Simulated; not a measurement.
## Single-point calculation of TaN

The run: single-point calculation of TaN (C2/m, 4 atoms in the cell). Method and program: DFT PBEsol, scalar-relativistic, plane waves, PAW, PAW set soft_1, no spin polarisation.

The structure derives from an entry of the Crystallography Open Database. Figures and captions count atoms from 1; the log counts them from 0 in places.

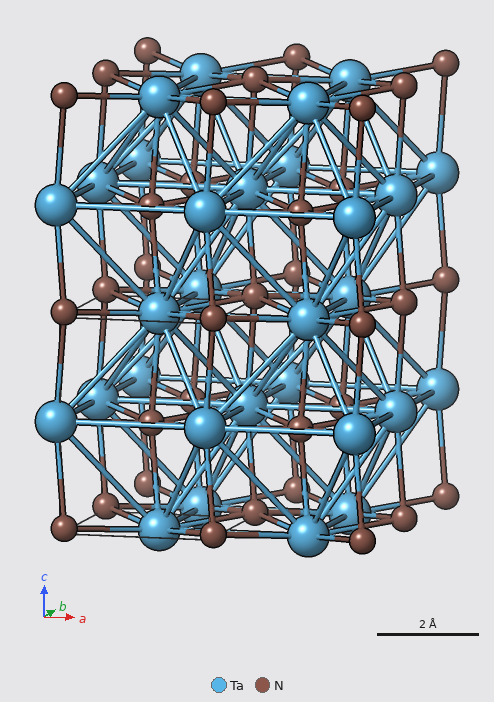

*The structure as given in the input (ball-and-stick view of the cell of the calculation, repeated 2 × 2 × 2, seen slightly off an axis). An atom can appear more than once, as a periodic image.*

## The input
```yaml
crystal:
  lattice:
    - [0.0, -2.1874436362, -2.1874436362]
    - [0.0, 2.1874436362, -2.1874436362]
    - [4.3748872723, 0.0, 0.0]
  atoms:
    - { symbol: Ta, position: [0.5355751853, 0.4644248147, -0.0139207852] }
    - { symbol: Ta, position: [-0.0355751853, 0.0355751853, 0.5139207852] }
    - { symbol: "N", position: [0.4609132786, 0.5390867214, 0.47017066] }
    - { symbol: "N", position: [0.0390867214, -0.0390867214, 0.02982934] }
basis:
  ecutwfc: 520.0
kpoints:
  mp_grid: { grid: [14, 14, 10] }
hamiltonian:
  xc: pbesol
  pseudopotentials: { kind: paw, paw: { folder: soft_1 } }
scf:
  occupations: { method: gaussian, width: 0.15 }
output:
  forces: true
  stress: true
  eigenvalues: true
  write_density: true
  write_potential: true
  elf: true
  volumetric_format: npy
```

Launched with:
```bash
dft run input.yaml --threads 2 --pin off --max-ram 4096MiB --backend cpu --events-out ev --progress --plain --runs-dir out
```

## What the program printed
```
Warning: [file] the record states the generating functional pbe (its physics header spells it `PBE`), which answers neither for hamiltonian.xc's functional nor for the pbesol family's — results may be inconsistent (PPs are generated against a specific XC)
Warning: [file] the record states the generating functional pbe (its physics header spells it `PBE`), which answers neither for hamiltonian.xc's functional nor for the pbesol family's — results may be inconsistent (PPs are generated against a specific XC)
Engine: dft, x86_64-unknown-linux-gnu
Pseudopotentials: kind: paw
Pseudopotential: Ta, paw, valence charge 13, recommended cutoff 420 eV (normal), [file]
Pseudopotential: N, paw, valence charge 5, recommended cutoff 420 eV (normal), [file]
Functional definition: PBEsol
  exchange = pbesol_x
  correlation = pbesol_c
Crystal: 4 atoms, lattice volume = 41.867 Å³
Basis set: ecut = 520 eV, 1125 PW (Γ), exchange–correlation on 48×48×72 points (8 copies of the dense FFT grid, shifted against one another)
Bands: 22, of which v1, the nominal top of the filled ones, is band 18 counted from 1 (17 counted from 0)
Symmetry: 4 space group operations
Space group: C2/m (ITA 12), of the structure as read, at distance tolerance 3.5e-5 Å
k-points: 534 of 1960
Non-local potential: Ta, projectors of the file, l = 0: 3, l = 1: 2, l = 2: 2, l = 3: 1
Non-local potential: N, projectors of the file, l = 0: 2, l = 1: 2, l = 2: 1
PAW form: soft (Blöchl's): semilocal exchange-correlation on the pseudo side does not see the compensation charge
PAW frozen core: Ta, regenerated for the run's functional, and the local potential with it (the file was generated under x = pbe(κ = 0.804, μ = 0.2195149727645171), c = pbe(β = 0.06672455060314922))
PAW frozen core: N, regenerated for the run's functional, and the local potential with it (the file was generated under x = pbe(κ = 0.804, μ = 0.2195149727645171), c = pbe(β = 0.06672455060314922))
PAW one-centre angular grid: Ta, 590 points (default); XC on 64 Gauss nodes
PAW one-centre angular grid: N, 110 points (default); XC on 64 Gauss nodes
Initial density: superposition of atomic densities (chi_scale 0.1, normalization cell, long waves kept (reshape's long-wave potential 0.01 eV rms))
Initial wavefunctions: pseudopotential atomic-orbital guess
Functional: x = pbesol(κ = 0.804, μ = 0.12345679012345678), c = pbesol(β = 0.046)
SCF iter   1: F=—  HF=-20376.255261 eV  |F-HF|=—  |Δ(HF+E_count)|=         —  Δρ=5.02e-2  dr2=1.02e0  ethr=3.10e-3  ⟨swp⟩=4.8  Hψ=50459  notcnv=0
preconditioner: auto → Kerker (q_TF=auto, 2.661 Å⁻¹)  [metal: Δε(μ)=0.002 eV  Ē_g=9.955 eV  σ=0.150 eV  W_gap=0.01  n_scr=14 (ndim 8)  ℏωp=25.7 eV  f_vac=0.000  D(μ)=1.28/eV (n_scr^D=6)]
SCF iter   2: F=—  HF=-20376.096906 eV  |F-HF|=—  |Δ(HF+E_count)|=   1.58e-1  Δρ=2.87e-2  dr2=2.70e-1  ethr=2.84e-3  ⟨swp⟩=2.0  Hψ=17863  notcnv=0  defer=27
SCF iter   3: F=—  HF=-20376.049139 eV  |F-HF|=—  |Δ(HF+E_count)|=   4.78e-2  Δρ=9.02e-3  dr2=4.40e-2  ethr=7.51e-4  ⟨swp⟩=2.0  Hψ=13261  notcnv=0  defer=30
SCF iter   4: F=—  HF=-20376.038078 eV  |F-HF|=—  |Δ(HF+E_count)|=   1.11e-2  Δρ=1.62e-3  dr2=1.92e-3  ethr=1.22e-4  ⟨swp⟩=2.0  Hψ=16022  notcnv=0  defer=30
SCF iter   5: F=—  HF=-20376.037547 eV  |F-HF|=—  |Δ(HF+E_count)|=   5.30e-4  Δρ=2.95e-4  dr2=3.01e-5  ethr=5.33e-6  ⟨swp⟩=2.0  Hψ=16112  notcnv=0  defer=30
SCF iter   6: F=—  HF=-20376.037556 eV  |F-HF|=—  |Δ(HF+E_count)|=   8.54e-6  Δρ=5.10e-5  dr2=1.51e-6  ethr=8.37e-8  ⟨swp⟩=2.0  Hψ=16727  notcnv=0  defer=30
SCF iter   7: F=-20376.037556 eV  HF=-20376.037556 eV  |F-HF|=1.48e-8  |Δ(HF+E_count)|=   2.38e-7  Δρ=8.82e-6  dr2=3.15e-8  ethr=2.78e-10  ⟨swp⟩=8.0  Hψ=85835  notcnv=0
SCF 1 converged in 7 iterations: F = -20376.037556 eV  dr2 = 3.15e-8
  greatest PAW one-centre occupation: 0.999 electrons in one spin orbital (limit 2), on the Ta atom at site 1 (counted from 0), in its partial waves of l = 0
```

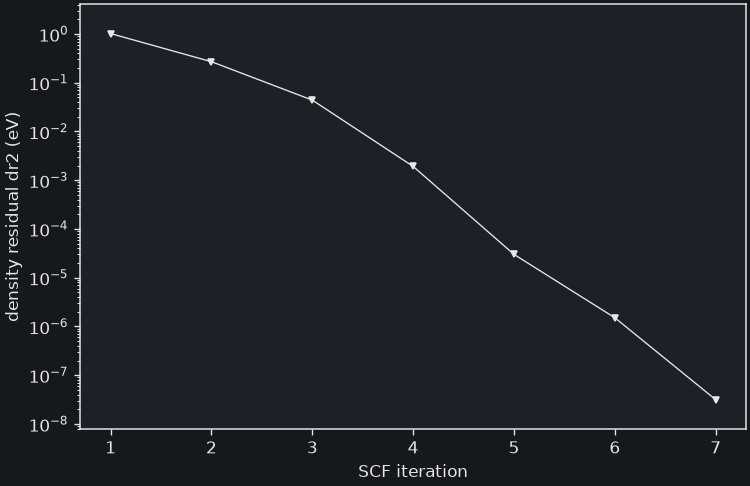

*Convergence of the self-consistent field: density residual dr2 against the SCF iteration.*

The residual falls at every step.

```
SCF converged after 7 iterations
Free energy (F): -20376.037556 eV
Harris-Foulkes:  -20376.037556 eV  (|F-HF|=1.48e-8)
Internal energy: -20376.022209 eV  (E = F + TS)
E sigma→0 (E₀):  -20376.029883 eV
Entropy (-TS):   -0.015346 eV (-3.837 meV/atom)
Fermi energy:    21.363399 eV
--- Per-component energies (eV) ---
  E_band       = -85.077332
  E_kinetic    = 1050.966305
  E_local      = -1117.119695  (includes V_loc(G=0)·N_el)
  E_nonlocal   = 53.142478
  E_hartree    = 399.980565
  E_xc         = -758.769532
  E_vxc        = -621.422439  (∫ρ·V_xc dr)
  E_paw        = -16609.407660  (= ΣΔE_a)
  E_vpaw       = -250.606135  (= ΣTr[D̂ρ^β])
  E_aug_tail   = 0.000023  (compensation charges beyond the density's cutoff)
  E_ewald      = -3395.298316
  E_core_change = 0.483623  (= ΣΔE_core)
  E_smearing   = -0.015346  (= −TS)
  E_closure    = 0.000000  (closes the sum)
  Σ components = -20376.037556   (vs F -20376.037556, Δ=0.00e0)
--- Forces (eV/Å), atoms counted from 1 ---
  atom   1  Ta    -0.93953864     0.35233917     0.00000000
  atom   2  Ta     0.93953864    -0.35233917     0.00000000
  atom   3  N      0.59484632    -0.54336827     0.00000000
  atom   4  N     -0.59484632     0.54336827     0.00000000
  max |Σ_I F_I| component: 1.11e-16 eV/Å
--- Stress (GPa, compression-positive) ---
        3.358987      -1.404166       0.000000
       -1.404166       4.926116       0.000000
        0.000000       0.000000      -6.639495
  P = ⅓ Tr σ = 0.5485 GPa (5.485 kbar)
--- Band table (eV; the first three rows and the last of 534) ---
  k-point 0: bands = ["-47.6143", "-47.5133", "-14.6240", "-14.1732", "-14.1489", "-13.9025", "-13.8428", "-13.6917", "2.8853", "4.3578", "14.7694", "16.1184", "16.6879", "16.9134", "17.7129", "18.0887", "18.1874", "19.3354", "20.0538", "20.2576", "21.8184", "22.4998"]
  k-point 1: bands = ["-47.6121", "-47.5155", "-14.6081", "-14.1671", "-14.1452", "-13.9087", "-13.8536", "-13.7082", "2.9663", "4.3828", "14.6074", "16.1728", "16.5932", "16.8559", "17.4014", "17.9784", "18.0236", "19.2535", "20.1701", "20.4611", "21.9345", "22.9292"]
  k-point 2: bands = ["-47.6059", "-47.5218", "-14.5615", "-14.1497", "-14.1374", "-13.9264", "-13.8875", "-13.7490", "3.1937", "4.4407", "14.2144", "16.0474", "16.3291", "16.7191", "16.8797", "17.7663", "17.8950", "18.9512", "20.5179", "21.0227", "22.0544", "23.1991"]
  k-point 533: bands = ["-47.5268", "-47.5188", "-14.5183", "-14.4967", "-14.4450", "-14.3626", "-14.0580", "-13.9519", "4.8493", "4.9003", "14.2692", "14.3261", "14.3393", "14.5620", "15.7151", "15.9734", "20.0615", "20.2390", "22.3662", "23.0619", "25.3741", "25.4499"]
```

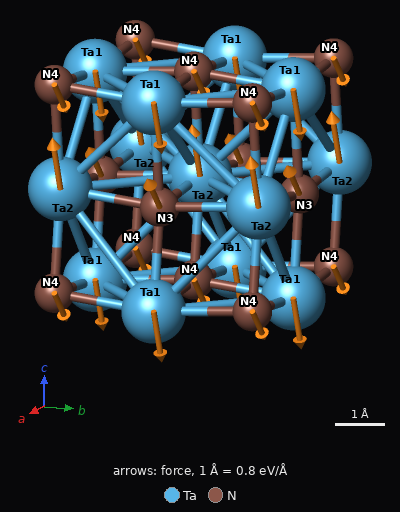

*Forces on the atoms as orange arrows (ball-and-stick view of the cell 2 times as large as that of the calculation, set on its symmetry axes, seen slightly off an axis; atoms are numbered from 1 in the order of the input).*

The largest act on Ta1, Ta2 (1.00 eV/Å); N3, N4 (0.81 eV/Å). The geometry is not a stationary point of this energy.

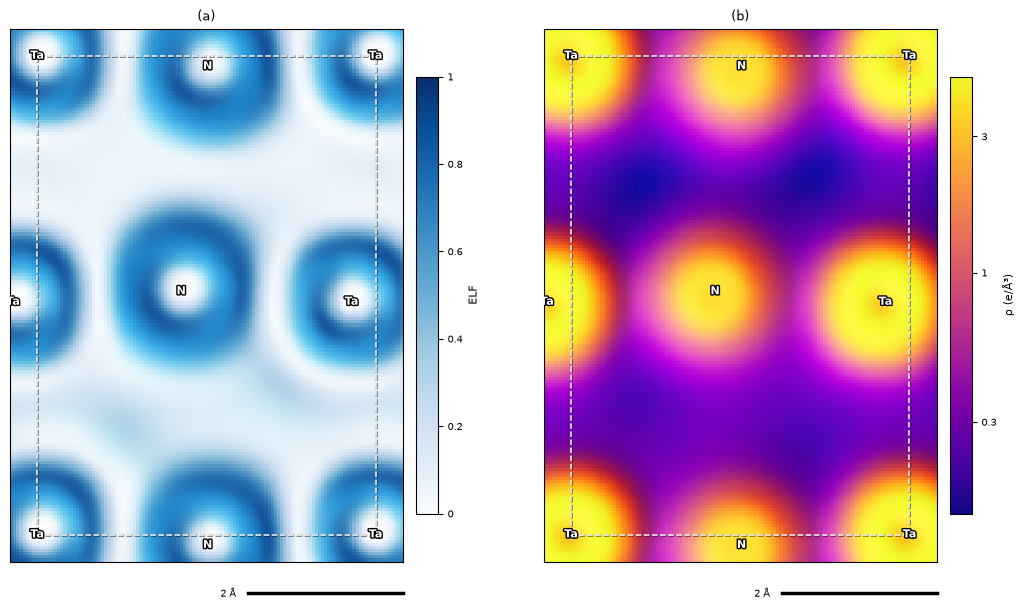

*(a) ELF; (b) valence charge density (pseudo) on the (011) plane of the conventional cell.*

Ta–N (2.21 Å): ρ at the midpoint is about 0.54 e/Å³; the ELF is about 0.15 at the midpoint; no shared pair; the contact is polar. Ta–Ta (3.02 Å): the density is about 0.26 e/Å³ at the midpoint; the ELF is about 0.25 at the midpoint; no localised pair between them. Away from the nuclei the density in this plane falls to 0.14 e/Å³ at its lowest. The strong features right at Ta lie inside the PAW spheres (semicore, d or f shells) and say nothing about bonding. In a PAW calculation such maps are meaningful between the atoms, not at the nuclei.

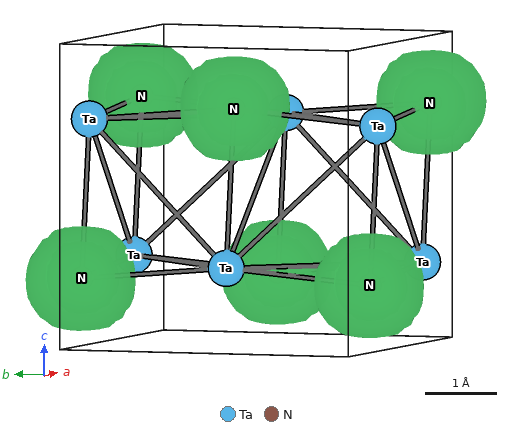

*Isosurface of the electron localisation function at 0.75 (green), seen at an oblique angle. Core shells and regions of very low density are left out. Sticks mark near contacts. The outline is the cell set on symmetry axes.*

Values along the shortest contacts: Ta–N (2.14 Å): the ELF is about 0.20 at the midpoint; a polar contact without a shared pair, in a metal. Ta–Ta (2.79 Å): the ELF is about 0.40 at the midpoint (no localised pair between them).

## Summary

| quantity | value |
| --- | --- |
| outcome | converged |
| space group (tolerance 0.01 Å) | C2/m (12) |
| electrons treated | 36 |
| free energy | −20376.0376 eV |
| Fermi energy | 21.363 eV |
| gap on the k-point mesh | none (metallic) |
| pressure | 0.55 GPa |
| largest force (length of the vector) | 1.003 eV/Å |
| hardware | 2 threads of Intel Xeon @ 2.50GHz (Skylake/Cascade Lake), 189 GiB of memory available, shared host |
| wall time | 39 s (CPU time 75 s) |
| peak memory | 0.73 GiB |

## Remarks

The program warns: the PAW datasets were made with another functional. Spin–orbit coupling is left out, which matters for Ta.
